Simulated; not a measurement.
# ClFOSW: reading failed and doubtful runs

Aim: try 3 inputs for ClFOSW as typed, read how each ends, and find what has to change.

The runs use an electronic-structure code, Gaussian basis; the settings change from run to run.

## 1. The relaxed structure

An earlier PBE0-D4 in a triple-zeta def2 set relaxation fixed the geometry. W takes a core potential in def2 sets; no spin-orbit term is included.

SMILES `[O]=[W]([F])(=[S])[Cl]`, 5 atoms, charge 0, spin multiplicity 1.

Atoms are counted from 1 here; the program's logs count them from 0.

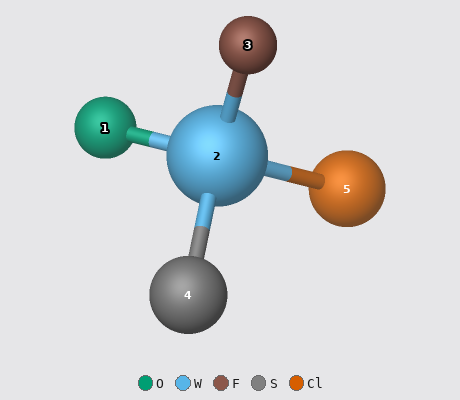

The structure; oxygen teal, tungsten blue, fluorine brown, sulfur grey, chlorine orange; atoms are numbered from 1 in the order of the file.

## 2. Attempt 1

Contents of in.yaml:

```yaml
crystal:
  periodic: [false, false, false]
  atoms:
    - {symbol: O, position_ang: [-0.351179, -0.512547, 1.622846]}
    - {symbol: W, position_ang: [0.070454, -0.064574, 0.051301]}
    - {symbol: F, position_ang: [1.777775, -0.663208, -0.315747]}
    - {symbol: S, position_ang: [-1.302524, -0.997493, -1.266409]}
    - {symbol: Cl, position_ang: [-0.144628, 2.164123, -0.133291]}
basis:
  gaussian: {orbitals: def2-SVP, fitting: {mean_field: def2-universal-jkfit}}
magnetization: {spin_polarized: true, initial_magnetization: 2}
hamiltonian: {xc: {name: wB97}}
multiplicity: 3
output: {forces: true}
```

Run with:

```bash
$ dft run in.yaml --threads 4 --pin off --events-out ev --progress --plain --max-ram 10444MiB
```

The log of the run:

```text
Error: YAML parse error: error: line 13 column 1: unknown field `multiplicity`, expected one of crystal, accuracy, basis, kpoints, hamiltonian, magnetization, projection, total_charge, correlation, batch, efield, external_charges, scf, relax, neb, saddle, md, ramp, phonons, dielectric, real_time, elastic, magnetic_configurations, gw, evaluate, workflow, output, checkpoint, execution
  --> <input>:13:1
   |
11 | magnetization: {spin_polarized: true, initial_magnetization: 2}
12 | hamiltonian: {xc: {name: wB97}}
13 | multiplicity: 3
   | ^ unknown field `multiplicity`, expected one of crystal, accuracy, basis, kpoints, hamiltonian, magnetization, projection, total_charge, correlation, batch, efield, external_charges, scf, relax, neb, saddle, md, ramp, phonons, dielectric, real_time, elastic, magnetic_configurations, gw, evaluate, workflow, output, checkpoint, execution
14 | output: {forces: true}
   |
```

Wall time 0.05 s (4 threads of Arm Neoverse V2, shared host).

**Diagnosis.** The program refused the input. The input holds a key that doesn't belong there. It also asks for charge 0 and multiplicity 3, another species or state than the molecule above. To mend it, remove the key, or spell it as the input reference has it, and set charge and spin to those of the species named.

## 3. Attempt 2

Contents of in.yaml:

```yaml
crystal:
  periodic: [false, false, false]
  atoms:
    - {symbol: O, position_ang: [-0.351179, -0.512547, 1.622846]}
    - {symbol: W, position_ang: [0.070454, -0.064574, 0.051301]}
    - {symbol: F, position_ang: [1.777775, -0.663208, -0.315747]}
    - {symbol: S, position_ang: [-1.302524, -0.997493, -1.266409]}
    - {symbol: Cl, position_ang: [-0.144628, 2.164123, -0.133291]}
basis:
  gaussian: {orbitals: def2-mTZVP}
magnetization: {spin_polarized: true, initial_magnetization: 2}
hamiltonian: {xc: {name: HF}}
correlation: {method: mp2, frozen_orbitals: {O: 0}}
accuracy: high
output: {forces: true}
```

Same command.

The log of the run:

```text
Functional definition: HF
  name "HF"
  cite "Fock, Z. Phys. 61, 126 (1930) doi:10.1007/BF01340294"
  parent pbe
  exchange = exact_x
  correlation = 0
Error: "frozen_orbitals" has no count for W
```

Run time: 0.05 s. Hardware: 4 threads of Arm Neoverse V2, shared host.

Diagnosis: The program refused the input. Frozen orbitals are typed for one element alone, and the program wants a count for each. It also asks for charge 0 and multiplicity 3, another species or state than the molecule above. Fix: leave frozen_orbitals out, or give every element a count that its core really has, and set charge and spin to those of the species named.

## 4. Attempt 3

Contents of in.yaml:

```yaml
crystal:
  periodic: [false, false, false]
  atoms:
    - {symbol: O, position_ang: [-0.351179, -0.512547, 1.622846]}
    - {symbol: W, position_ang: [0.070454, -0.064574, 0.051301]}
    - {symbol: F, position_ang: [1.777775, -0.663208, -0.315747]}
    - {symbol: S, position_ang: [-1.302524, -0.997493, -1.266409]}
    - {symbol: Cl, position_ang: [-0.144628, 2.164123, -0.133291]}
basis:
  gaussian: {orbitals: def2-SVP, final_grid: {core_spheres: 20, valence_spheres: 16, degree: 47}}
total_charge: 4
hamiltonian: {xc: {name: rPW86-PBE}, dispersion: rvv10, pseudopotentials: {relativity: none}}
scf: {lower_state_search: full}
```

Launched as before.

The log of the run (excerpt; [...] marks lines left out):

```text
Functional definition: rPW86-PBE+rVV10
  name "rPW86-PBE+rVV10"
  cite "Murray, Lee & Langreth, J. Chem. Theory Comput. 5, 2754 (2009) doi:10.1021/ct900365q"
  cite "Perdew, Burke & Ernzerhof, Phys. Rev. Lett. 77, 3865 (1996) doi:10.1103/PhysRevLett.77.3865"
  cite "Vydrov & Van Voorhis, J. Chem. Phys. 133, 244103 (2010) doi:10.1063/1.3521275"
  cite "Sabatini, Gorni & de Gironcoli, Phys. Rev. B 87, 041108(R) (2013) doi:10.1103/PhysRevB.87.041108"
  parent "pbe"
[...]
998 factors; their error is unknown
[...]
mean field -29886.05622396 eV, -1098.2923087339 hartree, gradient 4.1e-6 eV, S^2 0.000000; 13 other end points of the search recorded, 0 dependent functions left out
reference -29886.05634032 eV, -1098.2923130103 hartree; 30, 30 occupied and 66, 66 virtual orbitals, 998 factors
Total energy: -29886.05634032 eV, -1098.2923130103 hartree
```

Run time: 29 s. Hardware: 4 threads of Arm Neoverse V2, shared host.

Diagnosis: The run converged, but a converged run isn't a right one. The charge is far from anything that the molecule holds. It asks for charge +4; the species has 0. Its energy belongs to another ion. Cure: type the charge that the molecule really has.

## 5. Summary

| attempt | level | ended | cause | time |
| --- | --- | --- | --- | --- |
| 1 | wB97/def2-SVP | refused | the input holds a key that doesn't belong there | 0.05 s |
| 2 | MP2/def2-mTZVP | refused | frozen orbitals are typed for one element alone, and the program wants a count for each | 0.05 s |
| 3 | rPW86-PBE/def2-SVP | converged | the charge is far from anything that the molecule holds | 29 s |

In words: 2 refused, 1 converged. A refusal costs next to no computing time. The dangerous case is the input that converges on a wrong geometry, charge, spin, basis or grid: often only a look at the input shows it.
